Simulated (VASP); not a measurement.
# W2B: geometry relaxation (part 1 of 2)

The run: geometry relaxation of W2B (6 atoms in the cell). Method and program: Kohn-Sham DFT of a periodic cell, LDA, VASP PAW LDA potentials, recommended, no spin polarisation (VASP 6.6.1).

The structure derives from an entry of the Crystallography Open Database.

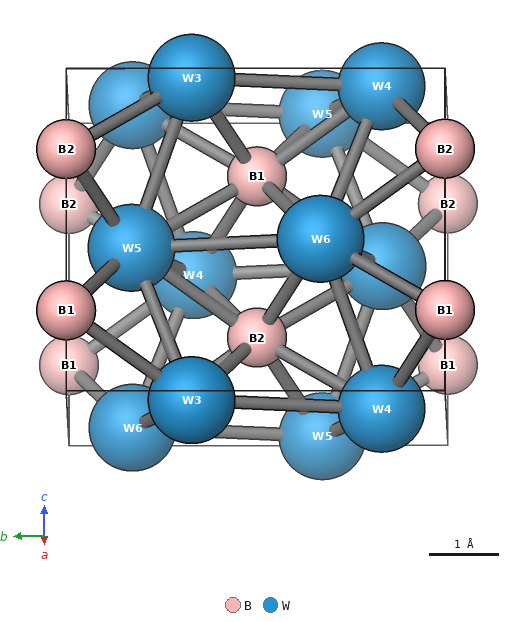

Figure 1. The structure as given in the input (ball-and-stick view of the cell 2 times as large as that of the calculation, set on its symmetry axes, seen at an oblique angle; atoms are numbered from 1 in the order of the input). An atom can appear more than once, as a periodic image.

### INCAR
```
ALGO     = Normal         # electronic algorithm
EDIFF    = 1E-7           # SCF threshold, eV
EDIFFG   = -0.005         # ionic threshold
ENCUT    = 600            # plane-wave cutoff, eV
GGA      = CA             # functional
IBRION   = 2              # ionic algorithm
ISIF     = 3              # what is computed and relaxed
ISMEAR   = 1              # smearing method
KPAR     = 2            
LASPH    = True           # aspherical terms in the spheres
LCHARG   = False          # write CHGCAR
LREAL    = False          # projectors in reciprocal space
LWAVE    = False          # write WAVECAR
NELM     = 80             # most SCF steps
NSW      = 90             # ionic steps
PREC     = Accurate       # precision mode
SIGMA    = 0.1            # smearing width, eV
```

### KPOINTS
```
k-points
0
Gamma
  10 10 10
```

### POSCAR
```
BW2                                     
1.0
   -2.7554214704      2.7554214704      2.3697439489
    2.7554214704     -2.7554214704      2.3697439489
    2.7554214704      2.7554214704     -2.3697439489
  B               W             
     2     4
Direct
     0.2500000000000000    0.2500000000000000    0.0000000000000000
     0.7500000000000000    0.7500000000000000    0.0000000000000000
     0.6701116213052355    0.1701116213052285    0.8402232426104641
     0.1701116213052285    0.3298883786947644    0.5000000000000000
     0.3298883786947644    0.8298883786947645    0.1597767573895359
     0.8298883786947645    0.6701116213052355    0.5000000000000000
```

Machine: 2 threads of Intel Xeon (Granite Rapids), 64 GiB of memory available, shared host.

Run as:
```bash
cat potpaw_LDA.64/B/POTCAR potpaw_LDA.64/W_sv/POTCAR > POTCAR
mpirun -np 2 vasp_std > vasp.out
```

### OSZICAR
```
N       E                     dE             d eps       ncg     rms          rms(c)
DAV:   1     0.810739796431E+03    0.81074E+03   -0.39142E+04  7548   0.214E+03
DAV:   2    -0.242725776692E+02   -0.83501E+03   -0.81739E+03  7623   0.640E+02
DAV:   3    -0.768185853364E+02   -0.52546E+02   -0.50051E+02  9050   0.141E+02
DAV:   4    -0.784637789182E+02   -0.16452E+01   -0.15936E+01  9078   0.220E+01
DAV:   5    -0.784969030399E+02   -0.33124E-01   -0.32936E-01  9227   0.301E+00    0.524E+01
DAV:   6    -0.734975034047E+02    0.49994E+01   -0.22160E+01  9058   0.232E+01    0.188E+01
DAV:   7    -0.731399525504E+02    0.35755E+00   -0.16608E+00  8989   0.692E+00    0.494E+00
DAV:   8    -0.730800280324E+02    0.59925E-01   -0.10868E-01  8715   0.177E+00    0.634E-01
DAV:   9    -0.730741119106E+02    0.59161E-02   -0.11795E-02  9774   0.716E-01    0.165E-01
DAV:  10    -0.730738036184E+02    0.30829E-03   -0.12486E-03  8951   0.277E-01    0.453E-02
DAV:  11    -0.730738014203E+02    0.21981E-05   -0.79423E-05  9916   0.669E-02    0.962E-03
DAV:  12    -0.730738009294E+02    0.49090E-06   -0.10163E-05  9344   0.257E-02    0.926E-03
DAV:  13    -0.730738009620E+02   -0.32559E-07   -0.98995E-07  7564   0.532E-03
   1 F= -.73073801E+02 E0= -.73073686E+02  d E =-.730738E+02
       N       E                     dE             d eps       ncg     rms          rms(c)
DAV:   1    -0.730738555057E+02   -0.54576E-04   -0.47199E-03  8310   0.760E-01    0.742E-02
DAV:   2    -0.730738269955E+02    0.28510E-04   -0.59409E-04  8073   0.176E-01    0.287E-02
DAV:   3    -0.730738071847E+02    0.19811E-04   -0.57689E-05  8785   0.520E-02    0.119E-02
DAV:   4    -0.730738070475E+02    0.13718E-06   -0.36794E-06  8903   0.132E-02    0.610E-03
DAV:   5    -0.730738069361E+02    0.11136E-06   -0.46295E-07  7343   0.481E-03    0.264E-03
DAV:   6    -0.730738069424E+02   -0.63174E-08   -0.61480E-08  4799   0.210E-03
   2 F= -.73073807E+02 E0= -.73073689E+02  d E =-.598048E-05
```

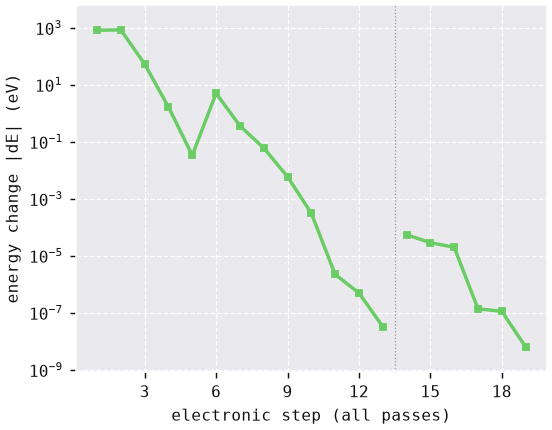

Figure 2. Convergence of the self-consistent field: energy change |dE| against the electronic step. Each stretch between dotted lines is the SCF of one geometry step of a relaxation. The 2 ionic steps take 6 to 13 electronic steps each. The density is held fixed in the first few steps, and dE rises again when its update begins.

### Parts of OUTCAR
```
EDIFF = 1E-7
   EDIFFG = -0.005
   ENCUT = 600
   GGA = CA
   IBRION = 2
   ISIF = 3
   ISMEAR = 1
   LASPH = True
   LREAL = False
   NELM = 80
   NSW = 90
   PREC = Accurate

 ion  position               nearest neighbor table
   1  0.250  0.250  0.000-   3 2.36   5 2.36   4 2.36   6 2.36   6 2.36   4 2.36   5 2.36   3 2.36

   2  0.750  0.750  0.000-   5 2.36   4 2.36   6 2.36   6 2.36   3 2.36   4 2.36   3 2.36   5 2.36

   3  0.670  0.170  0.840-   1 2.36   2 2.36   2 2.36   1 2.36   5 2.65   5 2.68   5 2.68   6 2.89
                             4 2.89   4 2.89   6 2.89   4 3.02   6 3.02   4 3.02   6 3.02
   4  0.170  0.330  0.500-   2 2.36   1 2.36   2 2.36   1 2.36   6 2.65   6 2.68   6 2.68   5 2.89
                             3 2.89   3 2.89   5 2.89   3 3.02   5 3.02   5 3.02   3 3.02
   5  0.330  0.830  0.160-   1 2.36   2 2.36   1 2.36   2 2.36   3 2.65   3 2.68   3 2.68   6 2.89
                             4 2.89   4 2.89   6 2.89   6 3.02   4 3.02   4 3.02   6 3.02
   6  0.830  0.670  0.500-   1 2.36   2 2.36   2 2.36   1 2.36   4 2.65   4 2.68   4 2.68   3 2.89
                             5 2.89   5 2.89   3 2.89   5 3.02   3 3.02   3 3.02   5 3.02

  LATTYP: Found a body centered tetragonal cell.
 ALAT       =     5.5108429408
 C/A-ratio  =     0.8600295724

  Lattice vectors:

 A1 = (  -2.7554214704,   2.7554214704,   2.3697439489)
 A2 = (   2.7554214704,  -2.7554214704,   2.3697439489)
 A3 = (   2.7554214704,   2.7554214704,  -2.3697439489)

Analysis of symmetry for initial positions (statically):
=====================================================================
 Subroutine PRICEL returns:
 Original cell was already a primitive cell.

 Routine SETGRP: Setting up the symmetry group for a
 body centered tetragonal supercell.

 Subroutine GETGRP returns: Found 16 space group operations
 (whereof  8 operations were pure point group operations)
 out of a pool of 16 trial point group operations.

The static configuration has the point symmetry C_4h.
 The point group associated with its full space group is D_4h.

Analysis of symmetry for dynamics (positions and initial velocities):
=====================================================================
 Subroutine PRICEL returns:
 Original cell was already a primitive cell.

 Routine SETGRP: Setting up the symmetry group for a
 body centered tetragonal supercell.

 Subroutine GETGRP returns: Found 16 space group operations
 (whereof  8 operations were pure point group operations)
 out of a pool of 16 trial point group operations.

The dynamic configuration has the point symmetry C_4h.
 The point group associated with its full space group is D_4h.

 Subroutine INISYM returns: Found 16 space group operations
 (whereof  8 operations are pure point group operations),
 and found     1 'primitive' translations

----------------------------------------------------------------------------------------

                                     Primitive cell

  volume of cell :      71.9677

  direct lattice vectors                    reciprocal lattice vectors
    -2.755421470  2.755421470  2.369743949     0.000000000  0.181460443  0.210993260
     2.755421470 -2.755421470  2.369743949     0.181460443  0.000000000  0.210993260
     2.755421470  2.755421470 -2.369743949     0.181460443  0.181460443  0.000000000

  length of vectors
     4.560743508  4.560743508  4.560743508     0.278291300  0.278291300  0.256623819

  position of ions in fractional coordinates (direct lattice)
     0.250000000  0.250000000  0.000000000
     0.750000000  0.750000000  0.000000000
     0.670111621  0.170111621  0.840223243
     0.170111621  0.329888379  0.500000000
     0.329888379  0.829888379  0.159776757
     0.829888379  0.670111621  0.500000000

  ion indices of the primitive-cell ions
   primitive index   ion index
                 1           1
                 2           2
                 3           3
                 4           4
                 5           5
                 6           6

----------------------------------------------------------------------------------------

 KPOINTS: k-points

Automatic generation of k-mesh.
 Grid dimensions read from file:
 generate k-points for:   10   10   10

 Generating k-lattice:

  Cartesian coordinates                     Fractional coordinates (reciprocal lattice)
     0.000000000  0.018146044  0.021099326     0.100000000  0.000000000  0.000000000
     0.018146044  0.000000000  0.021099326     0.000000000  0.100000000  0.000000000
     0.018146044  0.018146044  0.000000000     0.000000000  0.000000000  0.100000000

  Length of vectors
     0.027829130  0.027829130  0.025662382

  Shift w.r.t. Gamma in fractional coordinates (k-lattice)
     0.000000000  0.000000000  0.000000000

 Subroutine IBZKPT returns following result:
 ===========================================

 Found    102 irreducible k-points:

 Following reciprocal coordinates:
            Coordinates               Weight
  0.000000  0.000000  0.000000      1.000000
  0.100000 -0.000000  0.000000      8.000000
  0.200000 -0.000000  0.000000      8.000000
  0.300000 -0.000000  0.000000      8.000000
  0.400000 -0.000000  0.000000      8.000000
  0.500000 -0.000000  0.000000      4.000000
  0.100000  0.100000  0.000000      8.000000
  0.200000  0.100000  0.000000     16.000000
  0.300000  0.100000  0.000000     16.000000
  0.400000  0.100000  0.000000     16.000000
  0.500000  0.100000  0.000000     16.000000
 -0.400000  0.100000 -0.000000     16.000000
 -0.300000  0.100000 -0.000000     16.000000
 -0.200000  0.100000  0.000000     16.000000
 -0.100000  0.100000  0.000000      4.000000
  0.200000  0.200000  0.000000      8.000000
  0.300000  0.200000  0.000000     16.000000
  0.400000  0.200000  0.000000     16.000000
  0.500000  0.200000  0.000000     16.000000
 -0.400000  0.200000 -0.000000     16.000000
 -0.300000  0.200000 -0.000000     16.000000
 -0.200000  0.200000  0.000000      4.000000
  0.300000  0.300000  0.000000      8.000000
  0.400000  0.300000  0.000000     16.000000
 [... further k-points ...]
   k-points           NKPTS =    102   k-points in BZ     NKDIM =    102   number of bands    NBANDS=     37
   number of dos      NEDOS =    301   number of ions     NIONS =      6
   total plane-waves  NPLWV =  46656
   dimension x,y,z NGX =    36 NGY =   36 NGZ =   36
   dimension x,y,z NGXF=    72 NGYF=   72 NGZF=   72
   ions per type =               2   4
   NGX,Y,Z   is equivalent  to a cutoff of  13.12, 13.12, 13.12 a.u.
   NGXF,Y,Z  is equivalent  to a cutoff of  26.25, 26.25, 26.25 a.u.
 SYSTEM =  unknown system
   PREC   = accura    normal or accurate (medium, high low for compatibility)
   ISTART =      0    job   : 0-new  1-cont  2-samecut
   ICHARG =      2    charge: 1-file 2-atom 10-const
   ISPIN  =      1    spin polarized calculation?
   LNONCOLLINEAR =      F non collinear calculations
   LSORBIT =      F    spin-orbit coupling
   LASPH  =      T    aspherical Exc in radial PAW
   ENCUT  =  600.0 eV  44.10 Ry    6.64 a.u.   9.11  9.11  9.11*2*pi/ulx,y,z
   NELM   =     80;   NELMIN=  2; NELMDL= -5     # of ELM steps
   EDIFF  = 0.1E-06   stopping-criterion for ELM
   LREAL  =      F    real-space projection
   EDIFFG = -.5E-02   stopping-criterion for IOM
   NSW    =     90    number of steps for IOM
   IBRION =      2    ionic relax: 0-MD 1-quasi-New 2-CG
   NFREE  =      1    steps in history (QN), initial steepest desc. (CG)
   ISIF   =      3    stress and relaxation
   ISYM   =      2    0-nonsym 1-usesym 2-fastsym
   POTIM  = 0.5000    time-step for ionic-motion
   TEBEG  =    0.0;   TEEND  =   0.0 temperature during run
   PSTRESS=    0.0 pullay stress
   NELECT =      62.0000    total number of electrons
   NUPDOWN=      -1.0000    fix difference up-down
   EMIN   =  10.00;   EMAX   =-10.00  energy-range for DOS
   EFERMI =   0.00;   METHOD = LEGACY
   ISMEAR =     1;   SIGMA  =   0.10  broadening in eV -4-tet -1-fermi 0-gaus
   EFERMI_NEDOS =   21; number of points for ismear=-14 and -15
   IALGO  =     38    algorithm
   IMIX   =      4    mixing-type and parameters
     AMIX     =   0.40;   BMIX     =  1.00
     AMIX_MAG =   1.60;   BMIX_MAG =  1.00
  volume/ion in A,a.u.               =      11.99        80.94
  Fermi-wavevector in a.u.,A,eV,Ry     =   1.557733  2.943688 33.014955  2.426531
  Thomas-Fermi vector in A             =   2.661340
   LORBIT       =      0    0 simple, 1 ext, 2 COOP (PROOUT), +10 PAW based schemes
   GGA     = CA    functional components
   LHFCALC =     F    Hartree Fock is set to
   AEXX    =    0.0000 exact exchange contribution
   IVDW    =     0    specifies the selected vdW correction
   LEPSILON=     F    determine dielectric tensor
   LRPA    =     F    only Hartree local field effects (RPA)
 conjugate gradient relaxation of ions
 non-spin polarized calculation
 Methfessel and Paxton  Order N= 1 SIGMA  =   0.10
  energy-cutoff  :      600.00
  volume of cell :       71.97
 maximum number of plane-waves:      2426
   NGX = 19   NGY = 19   NGZ = 19

--------------------------------------- Ionic step        1  -------------------------------------------

 number of electron      62.0000001 magnetization

 Free energy of the ion-electron system (eV)
  ---------------------------------------------------
  ext. energy  EPLUGINS =         0.00000000
  ---------------------------------------------------
  free energy    TOTEN  =       -73.07380096 eV

  energy without entropy =      -73.07345703  energy(sigma->0) =      -73.07368632

------------------------ aborting loop because EDIFF is reached ----------------------------------------

  FORCE on cell =-STRESS in cart. coord.  units (eV):
  Direction    XX          YY          ZZ          XY          YZ          ZX
  --------------------------------------------------------------------------------------
  -------------------------------------------------------------------------------------
  Total       -0.0246063     -0.0246063      0.0234945      0.0000000     -0.0000000      0.0000000
  in kB       -0.5477961     -0.5477961      0.5230463      0.0000000     -0.0000000      0.0000000
  external PRESSURE =      -0.1908486 kB  Pullay stress =       0.0000000 kB

 VOLUME and BASIS-vectors are now :
```

Timing: the LDA cell relaxation behind this (6 atoms in its input) took 89 s of wall time on 2 MPI ranks of Intel Xeon 6975P-C (Granite Rapids). The machine was shared with other jobs, which can slow a run.
